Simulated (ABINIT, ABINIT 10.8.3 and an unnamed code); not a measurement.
**CdCl2 (P-4m2): Bethe-Salpeter spectra with ABINIT**

How far does the k mesh set the exciton binding of CdCl2 (P-4m2)?

Method: LDA and many-body steps on it, plane waves, in ABINIT 10.8.3 and the unnamed code.

**1. Set-up**

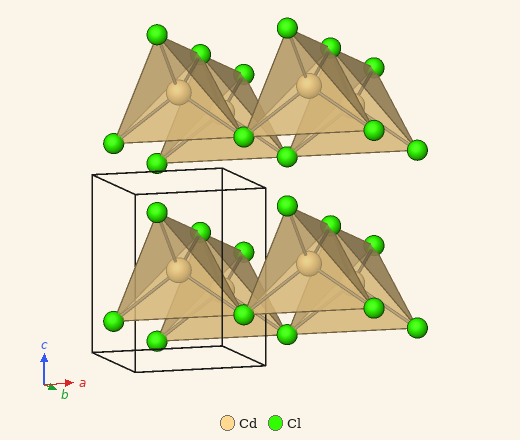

The starting structure, seen from a free direction (cadmium orange, chlorine green). 2×2×2 cells are drawn. Some periodic images of atoms are drawn too.

The cell and positions are those that the Materials Project relaxed with its own functionals (PBE, PBE+U or r2SCAN), kept fixed.

**2. Empty states on the mesh, 2×2×2 mesh, 66 bands**

This step: ABINIT 10.8.3; DFT, LDA, plane waves, norm-conserving pseudopotentials.

The sums over transitions need many empty states on a uniform mesh; this step solves for them.

run.abi

```
acell 3*1.0 Angstrom
rprim 
  4.077075690000 0.000000000000 0.000000000000
  0.000000000000 4.077075690000 0.000000000000
  0.000000000000 0.000000000000 5.346555530000
ntypat 2
znucl 48 17
natom 3
typat 1 2 2
xred 
  0.500000000000 0.500000000000 0.500000000000
  0.000000000000 0.500000000000 0.231148640000
  0.500000000000 0.000000000000 0.768851360000
pp_dirpath "pseudos"
pseudos "Cd.upf, Cl.upf"
ecut 47
ngkpt 2 2 2
nshiftk 1
shiftk 0 0 0
kptopt 1
chksymbreak 0
iscf -2
irdden 1
istwfk *1
nband 66
nbdbuf 6
tolwfr 1e-09
nstep 60
prtvol 0
indata_prefix "in"
outdata_prefix "out"
tmpdata_prefix "tmp"
```

On the command line:

```console
> OMP_NUM_THREADS=1 mpirun -n 4 abinit run.abi > log
```

Numbers of over 12 decimals in the logs are rounded to 6 here.

Log:

```text
.Version 10.8.3 of ABINIT. v10.8.2 released Aug 2026.

 Symmetries : space group P-4 m 2 (#115); Bravais tP (primitive tetrag.)
[... echo of the input left out ...]
== DATASET  1 ==================================================================
-   mpi_nproc: 4, omp_nthreads: 1 (-1 if OMP is not activated)

--- !DatasetInfo
iteration_state: {dtset: 1, }
dimensions: {natom: 3, nkpt: 6, mband: 66, nsppol: 1, nspinor: 1, nspden: 1, mpw: 9248, }
cutoff_energies: {ecut:  47.0, pawecutdg:  -1.0, }
[...]
1.01652    1.01652    1.01738    1.08926    1.09628    1.11460    1.12012    1.12012
   1.13260    1.19220    1.20274    1.22483    1.22483    1.31812    1.31933    1.34284
   1.34287    1.42541
 prteigrs : prtvol=0 or 1, do not print more k-points.

== END DATASET(S) ==============================================================
================================================================================

 -outvars: echo values of variables after computation  --------
            nband          66
             nkpt           6
          spgroup         115
 [... the other variables as echoed above ...]

 Calculation completed.
```

It took 33 s on 4 MPI ranks of Arm Neoverse V1, shared host; peak memory 0.4 GiB; 2.2 min of CPU time.

This step gave:

```
gap                                                           : 2.710 eV
k of the valence top                                          : 0, 0, 0
k of the conduction bottom                                    : 0, 0, 0
least direct gap                                              : 2.710 eV
k points computed                                             : 6
lowest point of the top converged band, above the valence top : 33.00 eV
```

On this mesh the gap is 2.710 eV.

The density comes from a self-consistent run that is not shown.

**3. Screening, 2×2×2 mesh, 60 bands, screening to 98 eV**

The RPA dielectric matrix is built and inverted for each q.

This step: RPA screening on LDA, plane waves, norm-conserving pseudopotentials.

Edit run.abi of step 2 so:

```diff
@@ -21,10 +21,11 @@
 chksymbreak 0
-iscf -2
-irdden 1
 istwfk *1
-nband 66
-nbdbuf 6
-tolwfr 1e-09
-nstep 60
-prtvol 0
+occopt 1
+irdwfk 1
+optdriver 3
+nband 60
+ecuteps 3.6
+inclvkb 2
+awtr 1
+symchi 1
 indata_prefix "in"
```

Log:

```text
.Version 10.8.3 of ABINIT. v10.8.2 released Aug 2026.

 Symmetries : space group P-4 m 2 (#115); Bravais tP (primitive tetrag.)
[... echo of the input left out ...]
== DATASET  1 ==================================================================
-   mpi_nproc: 4, omp_nthreads: 1 (-1 if OMP is not activated)

--- !DatasetInfo
iteration_state: {dtset: 1, }
dimensions: {natom: 3, nkpt: 6, mband: 60, nsppol: 1, nspinor: 1, nspden: 1, mpw: 9248, }
cutoff_energies: {ecut:  47.0, pawecutdg:  -1.0, }
[...]
--------------------------------------------------------------------------------
[... chi0 elements left out ...]
 For q-point:  0.000010 0.000020 0.000030
  dielectric constant =   3.9650
  dielectric constant without local fields =   4.6334

  Average fulfillment of the sum rule on Im[epsilon] for q-point    1 :     36.34  [%]
[... wings left out ...]
  q-point number  2        q = ( 0.500000, 0.000000, 0.000000) [r.l.u.]
--------------------------------------------------------------------------------
[... chi0 elements left out ...]
  Average fulfillment of the sum rule on Im[epsilon] for q-point    2 :     42.69  [%]

 [... 4 further q-points ...]
```

The job ended after 12 s (4 MPI ranks; peak memory 0.95 GiB; 48 s of CPU time).

This step gave:

| Property | Result |
| --- | --- |
| ε∞ with local fields, on this mesh, along the program's q direction | 3.965 |
| the same without local fields | 4.633 |
| plasma frequency | 22.97 eV |
| plane waves in the screening matrix | 213 |

Local fields lower ε∞ by 14 %. On a Γ-centred mesh this coarse the value itself is usually too large, while a short band sum pulls it down.

**4. Self-energy, 2×2×2 mesh, 60 bands, screening to 98 eV**

The self-energy is evaluated for the states that the input lists, and the levels follow from it, in one-shot runs by the linearised quasiparticle equation.

This step: G0W0 on LDA, plane waves, norm-conserving pseudopotentials.

Edit run.abi of step 3 so:

```diff
@@ -24,8 +24,15 @@
 irdwfk 1
-optdriver 3
+optdriver 4
 nband 60
+gwcalctyp 0
+ecutsigx 47
+symsigma 1
+nkptgw 1
+kptgw 
+  0.0000000000 0.0000000000 0.0000000000
+bdgw 
+  16 19
 ecuteps 3.6
-inclvkb 2
-awtr 1
-symchi 1
+irdscr 1
+ppmodel 1
 indata_prefix "in"
```

Log:

```text
.Version 10.8.3 of ABINIT. v10.8.2 released Aug 2026.

 Symmetries : space group P-4 m 2 (#115); Bravais tP (primitive tetrag.)
[... echo of the input left out ...]
== DATASET  1 ==================================================================
-   mpi_nproc: 4, omp_nthreads: 1 (-1 if OMP is not activated)

--- !DatasetInfo
iteration_state: {dtset: 1, }
dimensions: {natom: 3, nkpt: 6, mband: 60, nsppol: 1, nspinor: 1, nspden: 1, mpw: 9248, }
cutoff_energies: {ecut:  47.0, pawecutdg:  -1.0, }
[...]
17   0.014 -15.402 -19.711   3.163   0.790  -0.266 -16.307  -0.905  -0.891
       18   2.724 -11.106  -6.430  -2.771   0.831  -0.203  -9.523   1.583   4.307
       19   5.755  -9.237  -4.508  -3.024   0.841  -0.189  -7.803   1.434   7.189

== END DATASET(S) ==============================================================
================================================================================

 -outvars: echo values of variables after computation  --------
           etotal      0.0000000000E+00
            nband          60
             nkpt           6
          spgroup         115
 [... the other variables as echoed above ...]

 Calculation completed.
```

Wall time 3.6 s (4 MPI ranks); peak memory 0.7 GiB.

Numbers from this step:

| Item | Value |
| --- | --- |
| G0W0 gap on the points computed | 5.198 eV |
| starting gap on the mesh | 2.710 eV |
| k of the valence top | 0, 0, 0 |
| k of the conduction bottom | 0, 0, 0 |
| least direct G0W0 gap on the computed points | 5.198 eV |

The gap on the mesh goes from 2.71 eV to 5.20 eV, a correction of +2.49 eV.

The gap opens by 2.488 eV; the next steps shift the empty bands rigidly by 2.488 eV.

**5. Excitons**

Light makes an electron and a hole together. The Bethe-Salpeter equation adds their screened attraction and their exchange, in a window of bands around the gap.

This step: Bethe-Salpeter equation on LDA with a scissors shift, plane waves, norm-conserving pseudopotentials.

Edit run.abi of step 4 so:

```diff
@@ -24,15 +24,17 @@
 irdwfk 1
-optdriver 4
-nband 60
-gwcalctyp 0
-ecutsigx 47
-symsigma 1
-nkptgw 1
-kptgw 
-  0.0000000000 0.0000000000 0.0000000000
-bdgw 
-  16 19
+optdriver 99
+bs_calctype 1
+mbpt_sciss 2.488 eV
+bs_loband 12
+nband 20
+bs_exchange_term 1
+bs_coulomb_term 11
+bs_coupling 0
+bs_algorithm 1
+bs_freq_mesh 0 11 0.1 eV
+zcut 0.15 eV
 ecuteps 3.6
+ecutwfn 23.5
+inclvkb 2
 irdscr 1
-ppmodel 1
 indata_prefix "in"
```

Log:

```text
.Version 10.8.3 of ABINIT. v10.8.2 released Aug 2026.

 Symmetries : space group P-4 m 2 (#115); Bravais tP (primitive tetrag.)
[... echo of the input left out ...]
== DATASET  1 ==================================================================
-   mpi_nproc: 4, omp_nthreads: 1 (-1 if OMP is not activated)

--- !DatasetInfo
iteration_state: {dtset: 1, }
dimensions: {natom: 3, nkpt: 6, mband: 20, nsppol: 1, nspinor: 1, nspden: 1, mpw: 3294, }
cutoff_energies: {ecut:  23.5, pawecutdg:  -1.0, }
electrons: {nelect:   3.40000000E+01, charge:   0.00000000E+00, occopt:   1.00000000E+00, tsmear:   1.00000000E-02, }

 Exciton: Calculation of dielectric properties by solving the Bethe-Salpeter equation
 in frequency domain and reciprocal space on a transitions basis set.
 Based on a program developed by L. Reining, V. Olevano, F. Sottile,
 S. Albrecht, and G. Onida. Incorporated in ABINIT by M. Giantomassi.

.Using double precision arithmetic ; gwpc =  8

[... cell and pseudopotentials left out ...]
--------------------------------------------------------------------------------

 ==== K-mesh for the wavefunctions ====
 Number of points in the irreducible wedge :     6
[... list of points left out ...]
 Together with  8 symmetry operations and time-reversal symmetry
 yields     8 points in the full Brillouin Zone.

 ==== Q-mesh for the screening function ====
 Number of points in the irreducible wedge :     6
[... list of points left out ...]
 Together with  8 symmetry operations and time-reversal symmetry
 yields     8 points in the full Brillouin Zone.

 vcoul_init : cutoff-mode = AUXILIARY_FUNCTION
 q-points for optical limit:   1
     1)      0.000010    0.000020    0.000030
 setmesh: FFT mesh size selected  =    24x   24x   32
          total number of points  =        18432

 ==== Fundamental parameters for the solution of the Bethe-Salpeter equation: ====
 Algorithm: Direct diagonalization.
 Dimension of the v, W matrices,  npweps  = 213
 Cutoff for the wavefunctions,    npwwfn  = 3259
 Number of k-points in the IBZ,   nkibz   = 6
 Highest empty band included,     nband   = 20
 === Spin UP ===
 Number of resonant transitions          144
 Lowest occupied state                   12
 Highest occupied state                  17
 Lowest unoccupied state                 18
 Highest unoccupied state                20
 Minimum frequency [eV]           Emin    =   0.00
 Maximum frequency [eV]           Emax    =  11.00
 Frequency step [eV]              dE      =   0.10
 Lorentzian broadening [eV]       eta     =   0.15
 RPA L0 with KS energies and KS wavefunctions
 Scissors operator energy [eV] =          2.49
 Local fields effects (v term) included
 Excitonic effects (W term) included
 Full W_GG' included
 W is read from an external SCR file
 Resonant-only calculation (Hermitian case)

 Calculating epsilon_Macro(q-->0,w), along the following directions:
 q = (  1.226218  0.000000  0.000000) [r.l.u.]
 q = (  0.000000  1.226218  0.000000) [r.l.u.]
 q = (  0.000000  0.000000  1.608026) [r.l.u.]
 q = (  1.226218  0.000000  0.000000) [r.l.u.]
 q = (  0.000000  1.226218  0.000000) [r.l.u.]
 q = (  0.000000  0.000000  1.608026) [r.l.u.]
 Number of electrons calculated from density =   33.9803; Expected =   34.0000
 average of density, n =  0.056658
 r_s =    1.6152
 omega_plasma =   22.9607 [eV]

. Writing resonant excitonic Hamiltonian on file out_BSR; file size=   0.00 [Gb].
 Direct diagonalization of the resonant excitonic Hamiltonian, Matrix size= 144
. Using LAPACK sequential version.
 Excitonic eigenvalues in eV up to n=   32
   4.08669   4.14120   4.39772   5.32774   5.33749   5.62711   5.63088   5.72755
   5.73684   5.88433   6.02062   6.06097   6.07688   6.24992   6.27937   6.59054
   6.59123   6.76664   6.78312   6.82998   6.90662   7.00934   7.04608   7.28024
   7.32345   7.32591   7.32738   7.36998   7.37017   7.46230   7.46549   7.46975

 First excitonic eigenvalue=    4.09 [eV]
 Last  excitonic eigenvalue=   13.79 [eV]

 GW  direct gap       5.20  0.00 [eV]
 EXC direct gap       4.09  0.00 [eV]
 EXC binding energy   1.11  0.00 [eV]

 Excitonic eigenvalues up to the GW energy gap [eV]
  1 (  4.09  0.00)
  2 (  4.14  0.00)
  3 (  4.40  0.00)

 Macroscopic dielectric function:
 omega [eV] <KS_RPA_nlf>  <GW_RPA_nlf>  <BSE>
   0.0000   3.7200   0.0000   2.7490   0.0000   3.2006   0.0000
   0.1000   3.7218   0.0055   2.7493   0.0011   3.2014   0.0023
   0.2000   3.7273   0.0111   2.7504   0.0022   3.2037   0.0047
   0.3000   3.7364   0.0168   2.7522   0.0032   3.2076   0.0071
   0.4000   3.7495   0.0227   2.7547   0.0043   3.2131   0.0095
   0.5000   3.7665   0.0290   2.7579   0.0054   3.2202   0.0120
   0.6000   3.7877   0.0356   2.7619   0.0066   3.2290   0.0145
   0.7000   3.8135   0.0428   2.7667   0.0077   3.2395   0.0171
   0.8000   3.8442   0.0506   2.7722   0.0089   3.2518   0.0199
   0.9000   3.8803   0.0593   2.7785   0.0101   3.2659   0.0227

 Writing KS-RPA macroscopic dielectric function without local fields to file: out_RPA_NLF_MDF
 Writing GW-RPA macroscopic dielectric function without local fields to file: out_GW_NLF_MDF
 Writing EXC Macroscopic dielectric function to file: out_EXC_MDF

== END DATASET(S) ==============================================================
================================================================================

 -outvars: echo values of variables after computation  --------
           etotal      0.0000000000E+00
            nband          20
             nkpt           6
          spgroup         115
 [... the other variables as echoed above ...]

 Calculation completed.
```

Wall time 4.3 s (4 MPI ranks); peak memory 0.42 GiB; 17 s of CPU time.

This step gave:

| Item | Value |
| --- | --- |
| direct gap of the transition levels | 5.198 eV |
| transitions in the window | 144 |
| first strong exciton (over a fiftieth of the strongest listed) | 4.087 eV |
| lowest state | 4.087 eV |
| binding of the lowest state below the direct gap | 1.111 eV |
| Coulomb term of one mesh cell | 1.156 eV |

The binding is 0.96 times the screened Coulomb term of one mesh cell (1.16 eV), so it is not shown settled.

The lowest state lies at 4.087 eV, 1.111 eV under the direct gap.

Lines within 3 meV are set at the lowest of them, and the highest group, which the list may cut short, is left out; lines within 3 meV are set at the lowest of them, and the highest group, which the list may cut short, is left out. Exciton lines, with heights relative to the strongest:

| position (eV) | oscillator strength, relative |
| --- | --- |
| 4.087 | 99 |
| 4.141 | 100 |
| 4.398 | 71 |
| 5.328 | 46 |
| 5.338 | 46 |
| 5.627 | 0.0 |
| 5.631 | 0.0 |
| 5.728 | 21 |
| 5.737 | 21 |
| 5.884 | 0.0 |
| 6.021 | 4.7 |
| 6.061 | 25 |
| 6.077 | 12 |
| 6.250 | 32 |

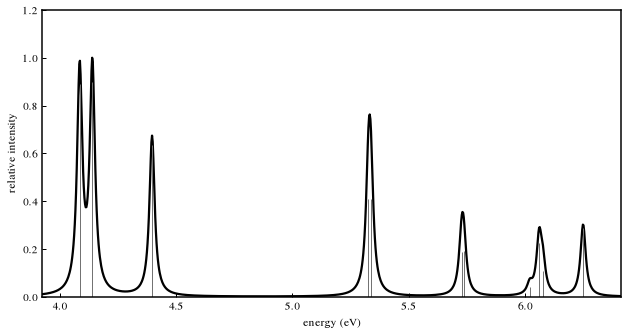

The exciton spectrum, broadened with Lorentzians of width 0.027 eV; bars mark the lines.

The ε₂ has structure finer than the step of the table below, so its rows give means over 1 eV, whole bins alone (the curve runs from 0 to 10.9 eV). Peaks (eV: height): BSE 4.1: 9.67, 5.3: 4.66, 8.0: 4.66, 8.8: 4.57, 10.0: 3.02; no electron-hole interaction 5.2: 8.27, 7.4: 4.75, 8.1: 3.16, 9.8: 5.64; Kohn-Sham, no shift 2.7: 8.06, 4.9: 4.89, 5.7: 3.09, 7.3: 5.64, 8.6: 3.28.

Mean over the three Cartesian directions of q; broadening 0.15 eV; transition window only. Limits: finite bands, cutoff and mesh; d shell near the gap, gap tends to lie low; no spin-orbit coupling; coarse k mesh; exciton not shown settled in the k mesh. Table of ε₂ by photon energy; means over each step:

```
photon energy (eV)     BSE  no electron-hole interaction  Kohn-Sham, no shift
                 1  0.0265                        0.0115               0.0752
                 2  0.0753                        0.0277                0.649
                 3   0.286                        0.0609                 3.38
                 4    4.59                         0.194                 1.74
                 5    2.46                          3.37                 2.95
                 6    2.93                          1.03                 2.16
                 7    1.02                          3.13                 4.31
                 8    2.51                          2.28                 2.52
                 9    2.88                          2.78                 2.29
                10    1.87                          3.80                0.781
```

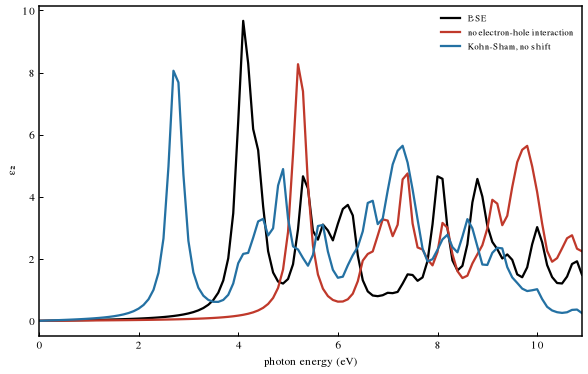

ε₂, plotted against photon energy.

**6. Triplet (no exchange term)**

Edit run.abi of step 5 so:

```diff
@@ -28,4 +28,4 @@
 bs_loband 12
-nband 20
-bs_exchange_term 1
+nband 19
+bs_exchange_term 0
 bs_coulomb_term 11
@@ -33,3 +33,3 @@
 bs_algorithm 1
-bs_freq_mesh 0 11 0.1 eV
+bs_freq_mesh 0 9 0.05 eV
 zcut 0.15 eV
```

Log:

```text
.Version 10.8.3 of ABINIT. v10.8.2 released Aug 2026.

 Symmetries : space group P-4 m 2 (#115); Bravais tP (primitive tetrag.)
[... echo of the input left out ...]
== DATASET  1 ==================================================================
-   mpi_nproc: 4, omp_nthreads: 1 (-1 if OMP is not activated)

--- !DatasetInfo
iteration_state: {dtset: 1, }
dimensions: {natom: 3, nkpt: 6, mband: 19, nsppol: 1, nspinor: 1, nspden: 1, mpw: 3294, }
cutoff_energies: {ecut:  23.5, pawecutdg:  -1.0, }
electrons: {nelect:   3.40000000E+01, charge:   0.00000000E+00, occopt:   1.00000000E+00, tsmear:   1.00000000E-02, }

 Exciton: Calculation of dielectric properties by solving the Bethe-Salpeter equation
 in frequency domain and reciprocal space on a transitions basis set.
 Based on a program developed by L. Reining, V. Olevano, F. Sottile,
 S. Albrecht, and G. Onida. Incorporated in ABINIT by M. Giantomassi.

.Using double precision arithmetic ; gwpc =  8

[... cell and pseudopotentials left out ...]
--------------------------------------------------------------------------------

 ==== K-mesh for the wavefunctions ====
 Number of points in the irreducible wedge :     6
[... list of points left out ...]
 Together with  8 symmetry operations and time-reversal symmetry
 yields     8 points in the full Brillouin Zone.

 ==== Q-mesh for the screening function ====
 Number of points in the irreducible wedge :     6
[... list of points left out ...]
 Together with  8 symmetry operations and time-reversal symmetry
 yields     8 points in the full Brillouin Zone.

 vcoul_init : cutoff-mode = AUXILIARY_FUNCTION
 q-points for optical limit:   1
     1)      0.000010    0.000020    0.000030
 setmesh: FFT mesh size selected  =    24x   24x   32
[...]
Number of electrons calculated from density =   33.9803; Expected =   34.0000
 average of density, n =  0.056658
 r_s =    1.6152
 omega_plasma =   22.9607 [eV]

. Writing resonant excitonic Hamiltonian on file out_BSR; file size=   0.00 [Gb].
 Direct diagonalization of the resonant excitonic Hamiltonian, Matrix size= 96
. Using LAPACK sequential version.
 Excitonic eigenvalues in eV up to n=   32
   3.97609   4.02799   4.09992   5.13317   5.14364   5.58168   5.58734   5.61160
   5.62220   5.64288   5.70449   6.00158   6.05200   6.21151   6.24269   6.55203
   6.57006   6.57567   6.57761   6.80062   6.86793   7.00050   7.03843   7.21092
   7.23758   7.24749   7.30893   7.32025   7.32200   7.38248   7.38487   7.39710

 First excitonic eigenvalue=    3.98 [eV]
 Last  excitonic eigenvalue=   12.49 [eV]

 GW  direct gap       5.20  0.00 [eV]
 EXC direct gap       3.98  0.00 [eV]
 EXC binding energy   1.22  0.00 [eV]

 Excitonic eigenvalues up to the GW energy gap [eV]
  1 (  3.98  0.00)
  2 (  4.03  0.00)
  3 (  4.10  0.00)
  4 (  5.13  0.00)
  5 (  5.14  0.00)

 Macroscopic dielectric function:
 omega [eV] <KS_RPA_nlf>  <GW_RPA_nlf>  <BSE>
   0.0000   3.4045   0.0000   2.5053   0.0000   3.0655   0.0000
   0.0500   3.4050   0.0027   2.5054   0.0005   3.0657   0.0014
   0.1000   3.4063   0.0054   2.5057   0.0010   3.0664   0.0027
[...]
0.4000   3.4333   0.0222   2.5107   0.0041   3.0800   0.0110
   0.4500   3.4411   0.0252   2.5122   0.0046   3.0839   0.0125

 Writing KS-RPA macroscopic dielectric function without local fields to file: out_RPA_NLF_MDF
 Writing GW-RPA macroscopic dielectric function without local fields to file: out_GW_NLF_MDF
 Writing EXC Macroscopic dielectric function to file: out_EXC_MDF

== END DATASET(S) ==============================================================
================================================================================

 -outvars: echo values of variables after computation  --------
           etotal      0.0000000000E+00
            nband          19
             nkpt           6
          spgroup         115
 [... the other variables as echoed above ...]

 Calculation completed.
```

Wall time 3.8 s (4 MPI ranks); peak memory 0.42 GiB.

The lowest triplet lies at 3.976 eV; without spin-orbit coupling triplets are dark, so no spectrum is read.

(Part 1 of 3 ends here.)

[Paths, hosts, dates, memory and timing lines, banners, echoed tables and standing remarks are left out of the program output.]

[Logs are printed without paths, hosts, clocks, repeated set-up lines and the standing remarks that a program may print on its own settings, such as how far it seeks lower states.]

[Runs of the session that timed out or met a known fault of the program may be left out.]

[Hosts, paths, dates, database ids (printed as entryN), source tags and the programs' standing remarks are cut or masked in the printed files.]

[G0W0 gaps are taken among the corrected bands and points alone; a level outside them can change the order at an edge.]

[Where the unnamed code stands beside ABINIT at settings called matched, ABINIT's density can come from a denser mesh and the files from another edition; pairs whose starting gaps differed by over 0.03 eV were left out, so agreement reads better than it is.]
